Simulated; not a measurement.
# LiBr (Fm-3m): H_i (bond centre, by Br), q = +1, part 2 of 2

Aim: the structure, spin and electronic states of H_i (bond centre, by Br) in LiBr (Fm-3m) with charge +1. The model is a cell of 54 host atoms with 1 H put in.

Plane-wave PAW DFT, LDA; relaxation and single points of a defect supercell at fixed charge in a uniform background.

So far. Step 2 (Relaxation, LDA): Among the atoms that came to bonding distance: Br12–H55 1.69 Å (from 2.97).

### Step 3. Single point

Level of this step: plane-wave PAW DFT, LDA; single point of a charged defect supercell on the structure relaxed with LDA.

The relaxed structure is kept and the sampling changed to a 2×2×2 shifted mesh. This run also reports how far each state near the gap is spread.

The sampling is now a 2×2×2 shifted mesh.

The input, qp1.point/input.yaml:

```yaml
crystal:
  checkpoint: "../qp1.relax_smeared.run"
  host: checkpoint
total_charge: 1
basis:
  ecutwfc: 420
  xc_grid: 2
hamiltonian:
  xc: lda
kpoints:
  mp_grid: { grid: [2, 2, 2], shift: [0.5, 0.5, 0.5] }
scf:
  occupations: { method: fermi_dirac, width: 0.01 }
  max_iter: 60
output:
  forces: true
  eigenvalues: true
  charged_corrections:
    epsilon: 3.56
    static_epsilon: 12.63
    defect_position: [0.416667, 0.583333, 0.583333]
  eigenstates: { localisation: true }
  populations: true
  band_densities: [{ bands: [v1, v1] }, { bands: [c1, c1] }]
  write_density: true
  write_potential: true
  volumetric_format: npy
  elf: true
checkpoint:
  write: "../qp1.point.run"
  compress: false
  write_wavefunctions: false
  write_every: 100000
```

Launch:

```console
$ dft run input.yaml --threads 4 --pin off --max-ram 7536MiB --backend cpu --events-out ev --progress --plain --runs-dir out
```

Numbers of over 12 decimals in the logs are rounded to 6 here.

The program printed:

```text
[...]
crystal.checkpoint: the structure is that of <dir>, a `relax` run, at its step 12: its result, under lda at a charge of 1 e; 55 atoms read, 0 with a starting moment; no density is read with it (checkpoint.read); crystal.structure_sha256 for this input is
[...]
Crystal: 55 atoms, lattice volume = 1010.775 Å³
Basis set: ecut = 420 eV, 19795 PW (Γ), exchange–correlation on 160×160×160 points (8 copies of the dense FFT grid, shifted against one another)
Bands: 190, of which v1, the nominal top of the filled ones, is band 135 counted from 1 (134 counted from 0)
Symmetry: 1 space group operations
[...]
k-points: 4 of 8 (time reversal used)
[...]
SCF iter   1: F=—  HF=-78283.422445 eV  |F-HF|=—  |Δ(HF+E_count)|=         —  Δρ=4.75e-3  dr2=1.58e-1  ethr=1.77e-3  ⟨swp⟩=9.0  Hψ=4198  notcnv=0  defer=113
[...]
SCF iter   7: F=-78283.283253 eV  HF=-78283.283253 eV  |F-HF|=1.69e-8  |Δ(HF+E_count)|=   2.77e-7  Δρ=1.46e-6  dr2=3.46e-8  ethr=3.70e-11  ⟨swp⟩=23.8  Hψ=7909  notcnv=0
SCF 1 converged in 7 iterations: F = -78283.283253 eV  dr2 = 3.46e-8
[...]
SCF converged after 7 iterations
Free energy (F): -78283.283253 eV
[...]
Internal energy: -78283.283253 eV  (E = F + TS)
E sigma→0 (E₀):  -78283.283253 eV
Fermi energy:    4.973772 eV
[...]
--- Forces (eV/Å), atoms counted from 1 ---
  atom   1  Li     0.00116600    -0.00048351    -0.00095968
  atom   2  Br    -0.01017876     0.02334652    -0.00868132
  [... 9 atoms left out ...]
  atom  12  Br     0.15178254     0.00004976    -0.14968021
  [... 3 atoms left out ...]
  atom  16  Br    -0.00920111    -0.00358999    -0.00819614
  [... 11 atoms left out ...]
  atom  28  Br    -0.15276802    -0.00082946     0.15306695
  [... 1 atom left out ...]
  atom  30  Br    -0.00949235     0.00147782    -0.01021962
  [... 2 atoms left out ...]
  atom  33  Li     0.00029344     0.00774878    -0.00127383
  atom  34  Br     0.00745849    -0.00028419    -0.00765769
  atom  35  Li    -0.00559074     0.00196742    -0.00631553
  [... 11 atoms left out ...]
  atom  47  Li     0.00217073    -0.00758127    -0.00185581
  [... 3 atoms left out ...]
  atom  51  Li     0.00355931    -0.00006064    -0.01888370
  [... 3 atoms left out ...]
  atom  55  H     -0.00047379     0.00014386    -0.00183203
  max |Σ_I F_I| component: 3.62e-7 eV/Å
--- Charged-cell corrections in eV (Makov–Payne, q = +1.000 e, ε = 3.560 of the electrons, 12.630 with the ions) ---
[...]
E_corr1          = +0.582049  (monopole, q²α_M/2εL)
  F Makov-Payne    = n/a  (the rows are of the electrons' constant alone; dft place-levels tells what screens the charge)
[...]
--- Band table (eV) ---
[...]
[... further k-points left out ...]
--- Löwdin populations: 55 sites ---
  site symbol       q [e]
     0     Li      2.3882
     1     Br      7.5250
  [... 9 atoms left out ...]
    11     Br      7.2413
  [... 3 atoms left out ...]
    15     Br      7.5276
  [... 11 atoms left out ...]
    27     Br      7.2429
  [... 1 atom left out ...]
    29     Br      7.5277
  [... 2 atoms left out ...]
    32     Li      2.3901
    33     Br      7.5235
    34     Li      2.3825
  [... 11 atoms left out ...]
    46     Li      2.3901
  [... 3 atoms left out ...]
    50     Li      2.3851
  [... 3 atoms left out ...]
    54      H      0.8935
  spilling = 0.007665 (of n_electrons = 270.000000)
--- Band densities, each state counted as filled ---
  window                                       electrons  max residual (eV)  cut levels
  bands: [v1, v1]                               2.000000             2.9e-9           0
  bands: [c1, c1]                               2.000000             3.0e-4           0
```

Elapsed: 1.8 min, on 4 threads of Arm Neoverse N1, shared host; peak memory 3.4 GiB.

In the SCF lines HF is the Harris–Foulkes energy and dr2 the Hartree energy of the density residual, in eV; the loop may stop once dr2 is under the threshold and the program's other checks hold. Hψ counts applications of the Hamiltonian.

Under LDA at a 2×2×2 shifted mesh the largest force component on this structure is 0.15 eV/Å, so it isn't at rest in these settings.

States next to the filling edge at the first k-point, on the run's own zero (eigenstates.tsv). The participation number counts the atoms that a state is spread over, of 55; bands count from 0.

```tsv
spin	band	energy (eV)	occupation	participation	largest share on	share
both	129	2.581	2.00	23.0	Br4	0.10
both	130	2.616	2.00	23.3	Br16	0.06
both	131	2.625	2.00	29.4	Br44	0.08
both	132	2.629	2.00	26.8	Br10	0.06
both	133	2.746	2.00	29.8	Br20	0.05
both	134	2.775	2.00	29.5	Br36	0.04
both	135	7.166	0.00	7.9	H55	0.22
both	136	8.302	0.00	49.7	Li23	0.03
both	137	8.412	0.00	52.7	Li17	0.02
both	138	8.725	0.00	46.9	H55	0.05
both	139	8.766	0.00	51.2	Li23	0.04
```

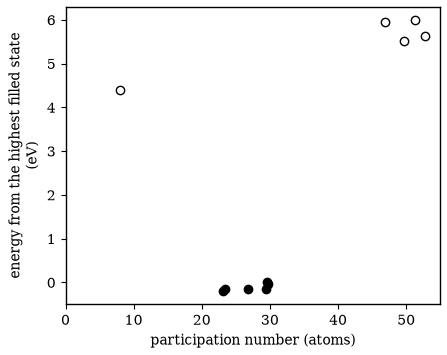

States next to the filling edge at the first k-point: energy against spread. Filled marks are occupied, open marks empty.

Under LDA at the first k-point of a 2×2×2 shifted mesh, the highest filled state is spread over 29 of 55 atoms, and the lowest empty one, 4.39 eV above it, is spread over 8 of 55 atoms.

Löwdin populations of the atoms near the centre, and their excess over far atoms of the same element, which can also hold differences between inequivalent host sites (the log counts sites from 0):

```tsv
atom	distance from the centre (Å)	electrons	excess
Br28	1.20	7.243	-0.283
H55	1.31	0.894	-
Li35	1.63	2.383	-0.003
Br12	2.77	7.241	-0.284
Br30	2.96	7.528	0.002
Br16	2.97	7.528	0.002
Br34	3.05	7.523	-0.002
Li47	3.05	2.390	0.004
```

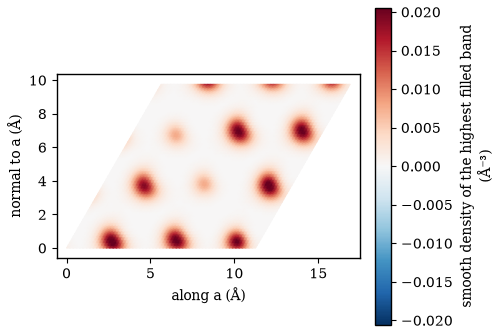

Smooth density of the highest filled band in the ac plane at fractional y = 0.583, through the centre.

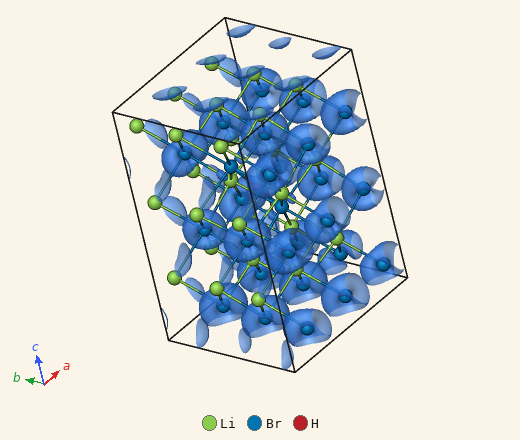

Surface of smooth density of the highest filled band = 0.0075 Å⁻³, which holds about 50 % of the integral of its size.

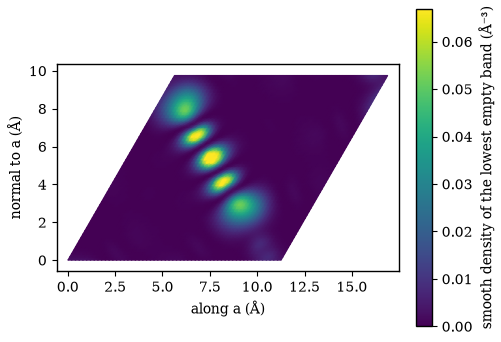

Smooth density of the lowest empty band in the ac plane at fractional y = 0.583, through the centre.

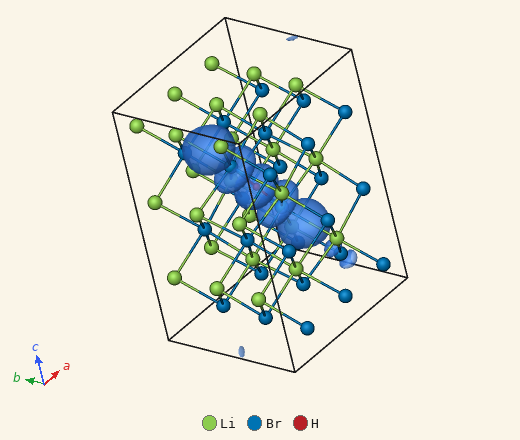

Surface of smooth density of the lowest empty band = 0.017 Å⁻³, which holds about 70 % of the integral of its size.

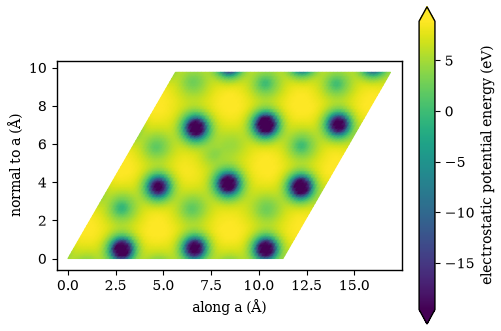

Electrostatic potential energy in the ac plane at fractional y = 0.583, through the centre. With pseudopotentials it is smooth inside the atoms' cores, unlike the true potential.

From the caveats of place-levels on the LDA run of this state at a 2×2×2 shifted mesh, each cut to its opening words:

- charge +1: it parts from the run at its places by a charge that spreads by about 2.8 Å along one vector (1.6 Å or more is wide), by its potential at epsilon 3.56, taken [...]
- charge +1: its alignment with the host at atomic sites is doubtful: the cell is too small to show whether the defect's potential has decayed: take a larger one
- charge +1: the far atoms show a dipole or second moment of the defect's charge, for which the correction takes or leaves out 0.112 eV: further moments aren't read, and [...]

### Step 4. Summary of results

```json
{"charge": "+1", "total moment": "none, the run has no spin polarisation", "energy gained in the first finished relaxation of this state as set up": "2.66 eV, from the start as set up", "largest displacement from the places given at the start": "1.30 Å", "neighbours of H55": "Br 1.69, Br 1.69, Li 2.27, Li 2.27, Br 3.25, Br 3.25, Br 3.25, Br 3.25 Å", "highest filled state at the first k-point": "spread over 29 of 55 atoms", "lowest empty state at the first k-point": "4.39 eV above it, spread over 8 of 55 atoms"}
```

**Reading.** At charge +1 the cell relaxes by 2.66 eV from its start (a figure that depends in part on that start) in its first finished relaxation; after the last one (LDA) atoms stand up to 1.30 Å from the places given at the start; at the first k-point the highest filled state is spread over 29 of 55 atoms and the lowest empty one lies 4.39 eV above it. place-levels (LDA) holds charge +1 at 0 μB. The energy fell by 2.661 eV from the randomly displaced start; against the sites as typed, H55 ends farthest off, by 1.30 Å, once the mean shift is taken out. H55 ends 1.31 Å from where it was put, so the defect's name tells the start alone. Against a neutral run at the same places, place-levels reads the difference in charge as wide (2.85 Å where it is widest against the cell, wide from 1.59 Å); the carrier so read can be that of either run. What this leaves open: LDA makes the gap too small and tends to spread out bound carriers; force components of up to 0.15 eV/Å remain in a run at the final settings.

[Logs are printed without paths, hosts, clocks, repeated set-up lines and the standing remarks that a program may print on its own settings, such as how far it seeks lower states.]

[Hosts, paths, dates, database ids (printed as entryN), source tags and the programs' standing remarks are cut or masked in the printed files.]

[A defect's name tells the site on which it was built; relaxed atoms can leave that site.]

[For some hosts the program warned that the k-mesh of the response run may be too coarse for force constants and the static dielectric constant; such warnings are not shown here.]
